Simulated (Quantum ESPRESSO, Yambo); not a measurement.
## A GW run on SiO2 (Quartz) in Yambo, with inputs changed

A base run on SiO2 (Quartz), then changed inputs.

Main program and level: Yambo 5.3.0; LDA and many-body steps on it, plane waves.

## Step 1: The starting structure

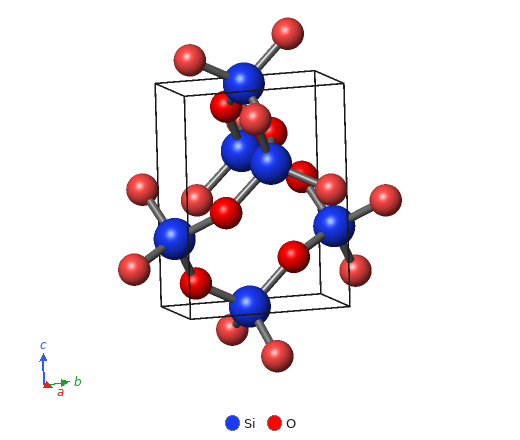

The starting structure, seen slightly off an axis (silicon blue, oxygen red). Some periodic images of atoms are drawn too.

Structure file:

```
Si O
1.0
     4.91580    0.00000    0.00000
    -2.45790    4.25721    0.00000
     0.00000    0.00000    5.40910
Si O
3 6
Direct
  0.53030 0.00000 0.33333
  0.00000 0.53030 0.66667
  0.46970 0.46970 0.00000
  0.14620 0.41420 0.88100
  0.58580 0.73200 0.21433
  0.26800 0.85380 0.54767
  0.41420 0.14620 0.11900
  0.73200 0.58580 0.78567
  0.85380 0.26800 0.45233
```

The cell and positions come from the Crystallography Open Database and are kept as given unless a step says otherwise.

## Step 2: Base

This step: Yambo 5.3.0; G0W0 on LDA, plane waves, norm-conserving pseudopotentials.

Now the one-shot GW correction: screening in the RPA, then the self-energy of the levels asked for.

gw2.in reads:

```
HF_and_locXC
gw0
dyson
ppa
em1d
rim_cut
RandQpts= 1000000
RandGvec= 1 RL
EXXRLvcs= 72 Ry
VXCRLvcs= 288 Ry
Chimod= "HARTREE"
% BndsRnXp
 1 | 216 |
%
NGsBlkXp= 10 Ry
% LongDrXp
 1 | 1 | 1 |
%
% GbndRnge
 1 | 216 |
%
DysSolver= "n"
ExtendOut
PPAPntXp= 27.21138 eV
% QPkrange
 5 | 5 | 23 | 26 |
 1 | 1 | 23 | 26 |
%
```

Started as:

```console
OMP_NUM_THREADS=2 mpirun -n 2 yambo -F gw2.in -J gw2 -C gw2 > gw2.log
```

The program printed:

```text
 Yambo, version 5.3.0

 [02] CORE Variables Setup
 =========================

  [... cell, symmetries and grids as in the set-up ...]

  [02.05] Energies & Occupations
  ==============================

  [X] === General ===
  [X] Electronic Temperature                        :  0.000000  0.000000 [eV K]
  [X] Bosonic    Temperature                        :  0.000000  0.000000 [eV K]
  [X] Finite Temperature mode                       : no
  [X] El. density                                   :  0.42403E+24 [cm-3]
  [X] Fermi Level                                   :  2.172053 [eV]

  [X] === Gaps and Widths ===
  [X] Conduction Band Min                           :  5.801365 [eV]
  [X] Valence Band Max                              :  0.000000 [eV]
  [X] Filled Bands                                  :  24
  [X] Empty Bands                                   :    25   496
  [X] Direct Gap                                    :  6.125498 [eV]
  [X] Direct Gap localized at k                     :  1
  [X] Indirect Gap                                  :  5.801365 [eV]
  [X] Indirect Gap between kpts                     :   5   1
  [X] Last valence band width                       :  0.596915 [eV]
  [X] 1st conduction band width                     :  3.097078 [eV]

 [03] Transferred momenta grid and indexing
 ==========================================

 IBZ Q-points                                      :   8
 BZ  Q-points                                      :  18

 K/Q-points units:
 rlu = crystal or reduced units; cc = cartesian coordinates; iku = interal k-units

 Q [1]          [rlu]:  0.000000  0.000000  0.000000
 Q [2]          [rlu]:  0.000000  0.000000 -0.500000
 Q [3]          [rlu]:  0.72872E-17  0.33333       0.0000
 Q [4]          [rlu]:  0.72872E-17  0.33333     -0.50000
 Q [5]          [rlu]:  0.333333  0.333333  0.000000
 Q [6]          [rlu]:  0.333333  0.333333 -0.500000
 Q [7]          [rlu]: -0.333333  0.333333  0.000000
 Q [8]          [rlu]: -0.333333  0.333333 -0.500000

 [04] Coloumb potential Random Integration (RIM)
 ===============================================

  [04.01] RIM initialization
  ==========================

  * Diagonal components only detected *

  8 x (sBL volume)        :  0.144317 [a.u.]
  sBZ random points       :  1000000
  Points outside the sBZ  :   7993074
  RL volume               :  0.324712 [a.u.]
  Integrated volume       :  0.324994 [a.u.]

  [04.02] RIM integrals
  =====================

  Gamma point sphere radius             :  0.095146 [a.u.]
  Points outside the sphere             :   799469
  [Int_sBZ(q=0) 1/q^2]*(Vol_sBZ)^(-1/3) =:  7.664728
                                 should be <:  7.795600

  Summary of Coulomb integrals for non-metallic bands |Q|[au] RIM/Bare

  Q [1] 0.100000E-4 0.983212 * Q [7] 0.260336 1.012284
  Q [3] 0.260336 1.012215 * Q [2] 0.307345 1.138708
  Q [8] 0.402785 1.065434 * Q [4] 0.402785 1.065353
  Q [5] 0.450916 1.007191 * Q [6] 0.545698 1.021740

 [WARNING] [Xp] User bands 1-216 break level degeneracy

 [05] Dipoles
 ============

  [05.01] Setup: observables and procedures
  =========================================

  [WARNING] [x,Vnl] slows the Dipoles computation. To neglect it rename the ns.kb_pp file

 [06] Dynamic Dielectric Matrix (PPA)
 ====================================

 [WR./gw2//ndb.pp]---------------------------------------------------------------
  Brillouin Zone Q/K grids (IBZ/BZ)                :   8  18   8  18
  RL vectors                                       :   9395 [WF]
  Coulomb cutoff potential                         : none
  Electronic Temperature                           :  0.000000 [K]
  Bosonic    Temperature                           :  0.000000 [K]
  PPA    diel. fun.  energies                      : Slater exchange(X)+Perdew & Wang(C)
  wavefunctions                                    : Slater exchange(X)+Perdew & Wang(C)
  Global Gauge                                     : length
  X matrix size                                    :   407
  X band range                                     :    1  216
  X e/h energy range                               : -1.000000 -1.000000 [eV]
  X Time ordering                                  : R
  X Hxc Kernel                                     : HARTREE
  X Drude frequency                                :  0.000000  0.000000
  X poles                                          :  100.0000 [o/o]
  RL vectors in the sum                            :   9395
  [r,Vnl] included                                 : yes
  Field direction                                  :  0.577350E-5  0.577350E-5  0.577350E-5
  BZ energy Double Grid                            : no
  BZ energy DbGd points                            : 0
  BZ Q point size factor                           : -1.000000
  X Optical Averaged directions                    : none

 [07] Local Exchange-Correlation + Non-Local Fock
 ================================================

 [VXC] Plane waves :   63145
 [EXS] Plane waves :   7959

 QP @ state[ 1 ] K range:  1  1
 QP @ state[ 1 ] b range:  23  26
 QP @ state[ 2 ] K range:   5   5
 QP @ state[ 2 ] b range:  23  26

 [xc] Functional : Slater exchange(X)+Perdew & Wang(C)
 [xc] LIBXC used to calculate xc functional
  PP Number of Atomic Species                      :  2
  NLCC RL compoments                               :   63145
  PP Number of Atomic Species                      :  2
  NLCC RL compoments                               :   63145

 [xc] E_xc :  -24.88627 [Ha]
      E_xc :  -49.77254 [Ry]

  Local XC kind (lXC) : Slater exchange(X)+Perdew & Wang(C)
  Non-Local XC kind (nlXC) : Hartree-Fock

  Corrections @ K [1] :  [eV]
 <23|nlXC|23> = -25.06674 -0.44094E-17 <23|lXC|23> = -19.28076  0.37763E-15
 <24|nlXC|24> = -25.06523 -0.13045E-16 <24|lXC|24> = -19.28076  0.000000
 <25|nlXC|25> = -6.490484 -0.29917E-18 <25|lXC|25> = -11.30930  0.35403E-16
 <26|nlXC|26> = -5.316477 -0.55043E-18 <26|lXC|26> = -10.83373 -0.37763E-15

  Corrections @ K [5] :  [eV]
 <23|nlXC|23> = -25.37676 -0.35640E-17 <23|lXC|23> = -19.49812  0.47204E-16
 <24|nlXC|24> = -25.61633 -0.12032E-16 <24|lXC|24> = -19.84005  0.000000
 <25|nlXC|25> = -7.118706  0.79572E-18 <25|lXC|25> = -12.56942 -0.23602E-16
 <26|nlXC|26> = -7.117994 -0.11415E-17 <26|lXC|26> = -12.56942 -0.94408E-16

 [08] Dyson equation: Newton solver
 ==================================

  [08.01] G0W0 (W PPA)
  ====================

  [  GW  ] Bands range     :    1  216
  [GW/PPA] G damping       :  0.100000 [eV]

  QP @ state[ 1 ] K range:  1  1
  QP @ state[ 1 ] b range:  23  26
  QP @ state[ 2 ] K range:   5   5
  QP @ state[ 2 ] b range:  23  26

   Sc/G bands                                       :    1  216
   Sc/G damping                                     :  0.100000 ev
   Sc bands terminator                              : no
   Sx RL components                                 :   7959

   QP @ state[ 1 ] K range                          :  1  1
   QP @ state[ 1 ] b range                          :  23  26
   QP @ state[ 2 ] K range                          :   5   5
   QP @ state[ 2 ] b range                          :  23  26
   GF energies kind                                 : Slater exchange(X)+Perdew & Wang(C)
   GF WF`s kind                                     : Slater exchange(X)+Perdew & Wang(C)
   Xs energies kind                                 : Slater exchange(X)+Perdew & Wang(C)
   Xs WF`s kind                                     : Slater exchange(X)+Perdew & Wang(C)

 [11] Game Over & Game summary
```

It took 4.1 min on 2 MPI ranks of Arm Neoverse V1, shared host; peak memory 1.2 GiB.

Numbers from this step:

```yaml
g0w0_gap_on_the_points_computed: 8.784 eV
starting_gap_on_the_mesh: 5.801 eV
k_of_the_valence_top: 0.3333, 0.3333, 0
k_of_the_conduction_bottom: 0, 0, 0
least_direct_g0w0_gap_on_the_computed_points: 9.158 eV
z_at_the_valence_top: 0.8184
z_at_the_conduction_bottom: 0.8706
```

The gap on the mesh goes from 5.80 eV to 8.78 eV, a correction of +2.98 eV.

## Step 3: No random integration

gw6.in, as its differences from gw2.in of step 2:

```diff
@@ -6,3 +6,3 @@
 rim_cut
-RandQpts= 1000000
+RandQpts= 0
 RandGvec= 1 RL
```

Started as:

```console
OMP_NUM_THREADS=2 mpirun -n 2 yambo -F gw6.in -J gw6,gw2_W -C gw6 > gw6.log
```

The program printed:

```text
 Yambo, version 5.3.0

 [02] CORE Variables Setup
 =========================

  [... cell, symmetries and grids as in the set-up ...]

  [02.05] Energies & Occupations
  ==============================

  [X] === General ===
  [X] Electronic Temperature                        :  0.000000  0.000000 [eV K]
  [X] Bosonic    Temperature                        :  0.000000  0.000000 [eV K]
  [X] Finite Temperature mode                       : no
  [X] El. density                                   :  0.42403E+24 [cm-3]
  [X] Fermi Level                                   :  2.172053 [eV]

  [X] === Gaps and Widths ===
  [X] Conduction Band Min                           :  5.801365 [eV]
  [X] Valence Band Max                              :  0.000000 [eV]
  [X] Filled Bands                                  :  24
  [X] Empty Bands                                   :    25   496
  [X] Direct Gap                                    :  6.125498 [eV]
  [X] Direct Gap localized at k                     :  1
  [X] Indirect Gap                                  :  5.801365 [eV]
  [X] Indirect Gap between kpts                     :   5   1
  [X] Last valence band width                       :  0.596915 [eV]
  [X] 1st conduction band width                     :  3.097078 [eV]

 [03] Transferred momenta grid and indexing
 ==========================================

 IBZ Q-points                                      :   8
 BZ  Q-points                                      :  18

 K/Q-points units:
 rlu = crystal or reduced units; cc = cartesian coordinates; iku = interal k-units

 Q [1]          [rlu]:  0.000000  0.000000  0.000000
 Q [2]          [rlu]:  0.000000  0.000000 -0.500000
 Q [3]          [rlu]:  0.72872E-17  0.33333       0.0000
[...]
Q [7]          [rlu]: -0.333333  0.333333  0.000000
 Q [8]          [rlu]: -0.333333  0.333333 -0.500000

 [WARNING] [Xp] User bands 1-216 break level degeneracy

 [04] Dipoles
 ============

  [04.01] Setup: observables and procedures
  =========================================

 [05] Dynamic Dielectric Matrix (PPA)
 ====================================

   Sc/G bands                                       :    1  216
   Sc/G damping                                     :  0.100000 ev
   Sc bands terminator                              : no
   Sx RL components                                 :   7959

   QP @ state[ 1 ] K range                          :  1  1
   QP @ state[ 1 ] b range                          :  23  26
   QP @ state[ 2 ] K range                          :   5   5
   QP @ state[ 2 ] b range                          :  23  26
   GF energies kind                                 : Slater exchange(X)+Perdew & Wang(C)
   GF WF`s kind                                     : Slater exchange(X)+Perdew & Wang(C)
   Xs energies kind                                 : Slater exchange(X)+Perdew & Wang(C)
   Xs WF`s kind                                     : Slater exchange(X)+Perdew & Wang(C)

 [10] Game Over & Game summary
```

Wall time 53 s (2 MPI ranks); peak memory 1.1 GiB.

This step gave:

```
G0W0 gap on the points computed              : 8.726 eV
starting gap on the mesh                     : 5.801 eV
k of the valence top                         : 0.3333, 0.3333, 0
k of the conduction bottom                   : 0, 0, 0
least direct G0W0 gap on the computed points : 9.101 eV
Z at the valence top                         : 0.8199
Z at the conduction bottom                   : 0.8721
```

(Continued in part 2 of 2.)

[Paths, hosts, dates, memory and timing lines, banners, echoed tables and standing remarks are left out of the program output.]

[Logs are printed without paths, hosts, clocks, repeated set-up lines and the standing remarks that a program may print on its own settings, such as how far it seeks lower states.]

[Runs of the session that timed out or met a known fault of the program may be left out.]

[Hosts, paths, dates, database ids (printed as entryN), source tags and the programs' standing remarks are cut or masked in the printed files.]

[This study's Quantum ESPRESSO runs used version 7.5.]
